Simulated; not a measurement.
# TiHCl (triplet): one geometry, many settings

What do other methods and options give for TiHCl (triplet) at this geometry, and how long do they take?

Method: the settings change from run to run; program: unnamed code, Gaussian basis.

32 further runs of the same task are left out: 8 for a known fault of the program, 12 that didn't finish, 12 set aside as unsound or not needed. Runs told in other sessions of the task aren't counted.

## (1) The system

The geometry is a PBE0/def2-TZVP stationary point (not a proven minimum).

3 atoms, charge 0, spin multiplicity 3.

Atoms are counted from 1 here; the program's logs count them from 0.

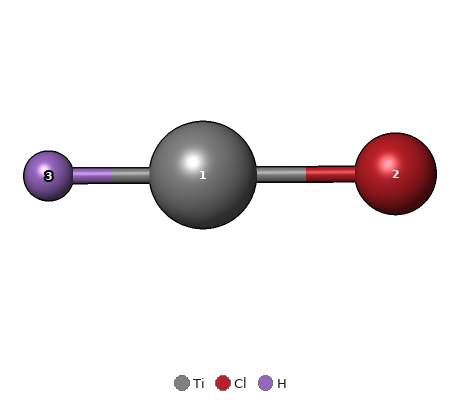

The geometry (titanium grey, chlorine red, hydrogen purple); atoms are numbered from 1 in the order of the file.

## (2) MP2 on ROHF/6-31G*

Contents of in.yaml:

```yaml
crystal:
  periodic: [false, false, false]
  atoms:
    - {symbol: Ti, position_ang: [0.000000, 0.000000, 0.149900]}
    - {symbol: Cl, position_ang: [0.000000, 0.000000, -2.105000]}
    - {symbol: H, position_ang: [0.000000, 0.000000, 1.955100]}
basis:
  gaussian: {orbitals: "6-31G*"}
magnetization: {spin_polarized: false, initial_magnetization: 2}
correlation: {method: mp2, electrons: outside_noble_gas}
scf: {lower_state_search: off}
output: {forces: true}
```

Run with:

```bash
$ dft run in.yaml --threads 1 --pin off --events-out ev --progress --plain --max-ram 2393MiB
```

Standard output:

```text
Functional definition: HF
  name "HF"
  cite "Fock, Z. Phys. 61, 126 (1930) doi:10.1007/BF01340294"
  parent pbe
  exchange = exact_x
  correlation = 0
these checks for a lower state are left out or cut short: starts, cluster_reference, orbital_swaps, neighbouring_geometries, increment
564 factors; integrals over basis functions are off by at most 1.3e-3 eV
mean field evaluation 1: about -35596.2210 eV, gradient 3.1e1 eV
mean field evaluation 2: about -35596.3335 eV, gradient 3.1e1 eV
mean field evaluation 4: about -35603.5138 eV, gradient 7.4e0 eV
mean field evaluation 8: about -35604.4770 eV, gradient 1.8e0 eV
mean field evaluation 16: about -35605.0705 eV, gradient 1.7e0 eV
mean field evaluation 32: about -35605.1523 eV, gradient 6.9e-1 eV
mean field evaluation 64: about -35605.1868 eV, gradient 8.1e-7 eV
mean field -35605.31198487 eV, -1308.4710812966 hartree, gradient 2.1e-6 eV, S^2 2.000000; 2 other end points of the search recorded, 0 dependent functions left out
14 core orbitals not correlated: weight in the atoms' cores, before any rotation towards them, 0.998 or more for the frozen orbitals, at most 0.001 for the correlated occupied ones
reference -35605.31198487 eV, -1308.4710812966 hartree; 7, 5 occupied and 36, 38 virtual orbitals, 564 factors
second order -4.52999838 eV of doubles, -0.03004394 eV of singles
the calculation of the forces begins
Total energy: -35609.87202719 eV, -1308.6386597610 hartree
Atom 0 at     0.000000     0.000000     0.149900 Å, force     0.000000    -0.000000     0.307111 eV/Å
Atom 1 at     0.000000     0.000000    -2.105000 Å, force     0.000000     0.000000    -0.549735 eV/Å
Atom 2 at     0.000000     0.000000     1.955100 Å, force    -0.000000     0.000000     0.242624 eV/Å
Dipole moment:     0.000000     0.000000     0.212675 e Å
Checks for a lower state left out: starts, cluster_reference, orbital_swaps, neighbouring_geometries, increment
```

It took 3.2 s on 1 thread of Arm Neoverse V1, shared host.

## (3) MP2 on ROHF/def2-SVP

Contents of in.yaml:

```yaml
crystal:
  periodic: [false, false, false]
  atoms:
    - {symbol: Ti, position_ang: [0.000000, 0.000000, 0.149900]}
    - {symbol: Cl, position_ang: [0.000000, 0.000000, -2.105000]}
    - {symbol: H, position_ang: [0.000000, 0.000000, 1.955100]}
basis:
  gaussian: {orbitals: def2-SVP}
magnetization: {spin_polarized: false, initial_magnetization: 2}
correlation: {method: mp2, electrons: valence}
accuracy: high
scf: {lower_state_search: light}
```

Launched as before.

Standard output, shortened:

```text
Functional definition: HF
  name "HF"
  cite "Fock, Z. Phys. 61, 126 (1930) doi:10.1007/BF01340294"
  parent pbe
[...]
1092 factors; integrals over basis functions are off by at most 3.9e-9 eV
[...]
mean field -35600.66018790 eV, -1308.3001309111 hartree, gradient 1.8e-8 eV, S^2 2.000000; 22 other end points of the search recorded, 0 dependent functions left out
[...]
10 core orbitals not correlated: weight in the atoms' cores, before any rotation towards them, 1.000 or more for the frozen orbitals, at most 0.000 for the correlated occupied ones
reference -35600.66018790 eV, -1308.3001309111 hartree; 11, 9 occupied and 33, 35 virtual orbitals, 1092 factors
second order -8.77586499 eV of doubles, -0.08475896 eV of singles
Total energy: -35609.52081185 eV, -1308.6257528352 hartree
```

Run time: 13 s. Hardware: 1 thread of Arm Neoverse V1, shared host.

## (4) BCCD(T) on ROHF/STO-3G

Edit in.yaml of step 3 so:

```diff
@@ -7,6 +7,5 @@
 basis:
-  gaussian: {orbitals: def2-SVP}
+  gaussian: {orbitals: STO-3G}
 magnetization: {spin_polarized: false, initial_magnetization: 2}
-correlation: {method: mp2, electrons: valence}
-accuracy: high
-scf: {lower_state_search: light}
+correlation: {method: bccd_t, electrons: all, diis_vectors: 12}
+output: {forces: true}
```

The command is unchanged.

Standard output, shortened:

```text
Functional definition: HF
  name "HF"
  cite "Fock, Z. Phys. 61, 126 (1930) doi:10.1007/BF01340294"
  parent pbe
[...]
350 factors; integrals over basis functions are off by at most 3.2e-4 eV
[...]
mean field -35236.64159320 eV, -1294.9226942967 hartree, gradient 9.7e-6 eV, S^2 2.000000; 13 other end points of the search recorded, 0 dependent functions left out
[...]
determinant -35236.64159320 eV, -1294.9226942967 hartree, with singles and doubles -35239.05090644 eV, -1295.0112349252 hartree
determinant -35235.32546412 eV, -1294.8743274452 hartree, with singles and doubles -35237.85548536 eV, -1294.9673040106 hartree
determinant -35234.20903768 eV, -1294.8332995302 hartree, with singles and doubles -35236.70771906 eV, -1294.9251243770 hartree
determinant -35234.12796794 eV, -1294.8303202721 hartree, with singles and doubles -35236.36984969 eV, -1294.9127079070 hartree
determinant -35233.96733563 eV, -1294.8244171434 hartree, with singles and doubles -35236.17694059 eV, -1294.9056186280 hartree
determinant -35233.92517358 eV, -1294.8228677167 hartree, with singles and doubles -35236.08081153 eV, -1294.9020859505 hartree
reference -35236.64159320 eV, -1294.9226942967 hartree; 21, 19 occupied and 7, 9 virtual orbitals, 350 factors
second order -1.93815818 eV of doubles, -0.03529279 eV of singles
cycle   1  -2.40175565 eV  change    7.6e-3 eV  update   7.1e-3
[...]
cycle  12  -2.39810253 eV  change    9.9e-8 eV  update   4.6e-7
perturbative correction -0.08814275 eV, -0.0032391864 hartree
[...]
Total energy: -35239.12783849 eV, -1295.0140621258 hartree
Atom 0 at     0.000000     0.000000     0.149900 Å, force     0.000000    -0.000000     0.058999 eV/Å
Atom 1 at     0.000000     0.000000    -2.105000 Å, force    -0.000000    -0.000000     1.100502 eV/Å
Atom 2 at     0.000000     0.000000     1.955100 Å, force     0.000000    -0.000000    -1.159502 eV/Å
Dipole moment:    -0.000000     0.000000     0.294095 e Å
```

Wall time 9 s (1 thread of Arm Neoverse V1, shared host).

From the report: correlation -2.4862 eV; largest double amplitude 0.06.

## (5) MRCISD+Q(relaxed)(2,5)/6-31G

Contents of in.yaml:

```yaml
crystal:
  periodic: [false, false, false]
  atoms:
    - {symbol: Ti, position_ang: [0.000000, 0.000000, 0.149900]}
    - {symbol: Cl, position_ang: [0.000000, 0.000000, -2.105000]}
    - {symbol: H, position_ang: [0.000000, 0.000000, 1.955100]}
basis:
  gaussian: {orbitals: 6-31G, fitting: {mean_field: def2-universal-jkfit}}
magnetization: {spin_polarized: false, initial_magnetization: 2}
correlation: {method: fic_mrcisd_q_relaxed, electrons: outside_noble_gas, active_space: {window: {electrons: 2, orbitals: 5}}}
accuracy: high
```

The command is unchanged.

Standard output, shortened:

```text
Functional definition: HF
  name "HF"
  cite "Fock, Z. Phys. 61, 126 (1930) doi:10.1007/BF01340294"
  parent pbe
[...]
410 factors; integrals over basis functions are off by at most 8.4e-2 eV
[...]
mean field -35604.93343489 eV, -1308.4571698415 hartree, gradient 2.6e-8 eV, S^2 2.000000; 23 other end points of the search recorded, 0 dependent functions left out
reference -35604.93343489 eV, -1308.4571698415 hartree; 21, 19 occupied and 23, 25 virtual orbitals, 410 factors
state -35605.05439682 eV, -1308.4616151104 hartree
contracted CI cycle   1: correlation 0.00000000 eV, 0.0000000000 hartree, residual 1.07e1 eV
contracted CI cycle   2: correlation -2.04272064 eV, -0.0750685990 hartree, residual 2.45e0 eV
contracted CI cycle   3: correlation -2.20195894 eV, -0.0809204984 hartree, residual 1.19e0 eV
contracted CI cycle   4: correlation -2.24187210 eV, -0.0823872802 hartree, residual 5.48e-1 eV
[...]
contracted CI cycle  10: correlation -2.13458585 eV, -0.0784445830 hartree, residual 6.36e-4 eV
contracted CI cycle  11: correlation -2.13458586 eV, -0.0784445834 hartree, residual 2.64e-4 eV
contracted CI cycle  12: correlation -2.13458586 eV, -0.0784445835 hartree, residual 1.01e-4 eV
contracted CI cycle  13: correlation -2.13458586 eV, -0.0784445835 hartree, residual 4.17e-5 eV
contracted CI cycle  14: correlation -2.13458586 eV, -0.0784445835 hartree, residual 1.60e-5 eV
contracted CI cycle  15: correlation -2.13458586 eV, -0.0784445835 hartree, residual 4.81e-6 eV
contracted CI cycle  16: correlation -2.13458586 eV, -0.0784445835 hartree, residual 1.41e-6 eV
state -35604.89803157 eV, -1308.4558687936 hartree; corrected -35607.14018041 eV, -1308.5382662437 hartree
state -35605.05439682 eV, -1308.4616151104 hartree; corrected -35607.45269664 eV, -1308.5497510034 hartree
WARN: 1 active orbitals are nearly empty or full. The corrections depend on them more than the energy does, and are more stable in an active space without them
Total energy: -35607.45269664 eV, -1308.5497510034 hartree
```

Wall time 16 s (1 thread of Arm Neoverse V1, shared host).

From the report: 17 determinants; active occupations 1.00, 1.00, 0.00, 0.00, 0.00. The report marks this result as in doubt.

## (6) CCSD on UHF/def2-SVP

Contents of in.yaml:

```yaml
crystal:
  periodic: [false, false, false]
  atoms:
    - {symbol: Ti, position_ang: [0.000000, 0.000000, 0.149900]}
    - {symbol: Cl, position_ang: [0.000000, 0.000000, -2.105000]}
    - {symbol: H, position_ang: [0.000000, 0.000000, 1.955100]}
basis:
  gaussian: {orbitals: def2-SVP}
magnetization: {spin_polarized: true, initial_magnetization: 2}
correlation: {method: ccsd, electrons: outside_noble_gas}
```

The command is unchanged.

Standard output, shortened:

```text
Functional definition: HF
  name "HF"
  cite "Fock, Z. Phys. 61, 126 (1930) doi:10.1007/BF01340294"
  parent pbe
[...]
561 factors; integrals over basis functions are off by at most 1.7e-3 eV
[...]
mean field -35600.79401588 eV, -1308.3050489987 hartree, gradient 2.4e-6 eV, S^2 2.021490; 20 other end points of the search recorded, 0 dependent functions left out
determinant -35600.79401588 eV, -1308.3050489987 hartree, with singles and doubles -35606.31596567 eV, -1308.5079769105 hartree
determinant -35600.61883786 eV, -1308.2986113252 hartree, with singles and doubles -35606.02383792 eV, -1308.4972414138 hartree
determinant -35600.44608901 eV, -1308.2922629219 hartree, with singles and doubles -35605.92239101 eV, -1308.4935133086 hartree
determinant -35600.17815116 eV, -1308.2824163875 hartree, with singles and doubles -35605.74988364 eV, -1308.4871737796 hartree
determinant -35599.81573189 eV, -1308.2690977251 hartree, with singles and doubles -35605.33458049 eV, -1308.4719116702 hartree
determinant -35599.30644234 eV, -1308.2503816796 hartree, with singles and doubles -35605.04028593 eV, -1308.4610965448 hartree
determinant -35600.79401588 eV, -1308.3050489987 hartree, with singles and doubles -35606.31836221 eV, -1308.5080649817 hartree
determinant -35600.61883786 eV, -1308.2986113252 hartree, with singles and doubles -35606.03292931 eV, -1308.4975755161 hartree
determinant -35600.44608901 eV, -1308.2922629219 hartree, with singles and doubles -35605.98129261 eV, -1308.4956779026 hartree
14 core orbitals not correlated: weight in the atoms' cores, before any rotation towards them, 0.998 or more for the frozen orbitals, at most 0.001 for the correlated occupied ones
reference -35600.79401588 eV, -1308.3050489987 hartree; 7, 5 occupied and 33, 35 virtual orbitals, 561 factors
second order -4.84523176 eV of doubles, -0.00000000 eV of singles
cycle   1  -5.52434795 eV  change   -1.6e-6 eV  update   2.8e-6
Total energy: -35606.31836383 eV, -1308.5080650415 hartree
```

It took 19 s on 1 thread of Arm Neoverse V1, shared host.

From the report: ⟨S²⟩ of the determinant 2.021 (pure triplet: 2.00); correlation -5.5243 eV; T1 0.021; largest double amplitude 0.04.

## (7) CASSCF(6,6)/def2-SVP

Contents of in.yaml:

```yaml
crystal:
  periodic: [false, false, false]
  atoms:
    - {symbol: Ti, position_ang: [0.000000, 0.000000, 0.149900]}
    - {symbol: Cl, position_ang: [0.000000, 0.000000, -2.105000]}
    - {symbol: H, position_ang: [0.000000, 0.000000, 1.955100]}
basis:
  gaussian: {orbitals: def2-SVP, point_charges: [{charge: -1.00, position_ang: [4.155, 0.171, -0.617]}]}
magnetization: {spin_polarized: false, initial_magnetization: 2}
correlation: {active_space: {window: {electrons: 6, orbitals: 6}}}
output: {forces: true}
```

Same command.

Standard output, shortened:

```text
Functional definition: HF
  name "HF"
  cite "Fock, Z. Phys. 61, 126 (1930) doi:10.1007/BF01340294"
  parent pbe
[...]
561 factors; integrals over basis functions are off by at most 1.7e-3 eV
[...]
mean field -35601.06266349 eV, -1308.3149216162 hartree, gradient 5.9e-9 eV, S^2 2.000000; 17 other end points of the search recorded, 0 dependent functions left out
reference -35601.06266349 eV, -1308.3149216162 hartree; 21, 19 occupied and 33, 35 virtual orbitals, 561 factors
state -35602.07048514 eV, -1308.3519583789 hartree
[...]
Total energy: -35602.07048514 eV, -1308.3519583789 hartree
Atom 0 at     0.000000     0.000000     0.149900 Å, force     1.056667     0.045789     0.513945 eV/Å
Atom 1 at     0.000000     0.000000    -2.105000 Å, force    -0.435090    -0.018929    -1.349799 eV/Å
Atom 2 at     0.000000     0.000000     1.955100 Å, force    -0.328736    -0.014807     0.688507 eV/Å
Dipole moment:     0.223187    -0.006330     0.166116 e Å
```

Wall time 35 s (1 thread of Arm Neoverse V1, shared host).

From the report: 400 determinants; active occupations 1.99, 1.99, 1.00, 1.00, 0.01, 0.01.

## (8) CCSD/def2-SVP

Contents of in.yaml:

```yaml
crystal:
  periodic: [false, false, false]
  atoms:
    - {symbol: Ti, position_ang: [0.000000, 0.000000, 0.149900]}
    - {symbol: Cl, position_ang: [0.000000, 0.000000, -2.105000]}
    - {symbol: H, position_ang: [0.000000, 0.000000, 1.955100]}
basis:
  gaussian: {orbitals: def2-SVP}
magnetization: {spin_polarized: false, initial_magnetization: 2}
hamiltonian: {xc: {name: r2SCAN}}
correlation: {method: ccsd, electrons: valence}
```

Same command.

Standard output, shortened:

```text
Functional definition: r2SCAN
  name "r2SCAN"
  cite "Furness, Kaplan, Ning, Perdew & Sun, J. Phys. Chem. Lett. 11, 8208 (2020) doi:10.1021/acs.jpclett.0c02405"
  cite "Furness, Kaplan, Ning, Perdew & Sun, J. Phys. Chem. Lett. 11, 9248 (2020) doi:10.1021/acs.jpclett.0c03077"
  parent r2scan
[...]
561 factors; integrals over basis functions are off by at most 1.7e-3 eV
[...]
mean field -35645.06477978 eV, -1309.9319695642 hartree, gradient 2.8e-6 eV, S^2 2.000000; 20 other end points of the search recorded, 0 dependent functions left out
[...]
10 core orbitals not correlated: weight in the atoms' cores, before any rotation towards them, 1.000 or more for the frozen orbitals, at most 0.000 for the correlated occupied ones
reference -35599.80347976 eV, -1308.2686474677 hartree; 11, 9 occupied and 33, 35 virtual orbitals, 561 factors
second order -9.52339978 eV of doubles, -0.65039835 eV of singles
cycle   1  -10.29933066 eV  change   -1.6e-1 eV  update   1.1e-1
[...]
cycle  11  -10.71660191 eV  change   -2.2e-5 eV  update   1.7e-5
Total energy: -35610.52008167 eV, -1308.6624753239 hartree
```

It took 97 s on 1 thread of Arm Neoverse V1, shared host.

From the report: correlation -10.7166 eV; T1 0.027; largest double amplitude 0.05. The orbitals are Kohn-Sham ones, so correlation energy and T1 don't compare with those on Hartree-Fock orbitals.

## (9) The runs in one table

 † marks a result that the program doubts.

```csv
level,correlated,functions,energy (eV),time
MP2 on ROHF/6-31G*,outside noble gas,57,-35609.8720,3.2 s
MP2 on ROHF/def2-SVP,valence,54,-35609.5208,13 s
BCCD(T) on ROHF/STO-3G,all,28,-35239.1278,9 s
"MRCISD+Q(relaxed)(2,5)/6-31G †",outside noble gas,44,-35607.4527,16 s
CCSD on UHF/def2-SVP,outside noble gas,54,-35606.3184,19 s
"CASSCF(6,6)/def2-SVP (beside a point charge)",,54,-35602.0705,35 s
CCSD/def2-SVP (on r2SCAN orbitals),valence,54,-35610.5201,97 s
```

## (10) Outcome

| quantity | value |
| --- | --- |
| runs | 7 |
| quickest | MP2 on ROHF/6-31G*, 3.2 s |
| slowest | CCSD/def2-SVP (on r2SCAN orbitals), 97 s |

Total energies in different bases, with other cores or another treatment of relativity can't be set against each other. CCSD/def2-SVP (on r2SCAN orbitals) took 30 times as long as MP2 on ROHF/6-31G*; the jobs differ in more than the method.
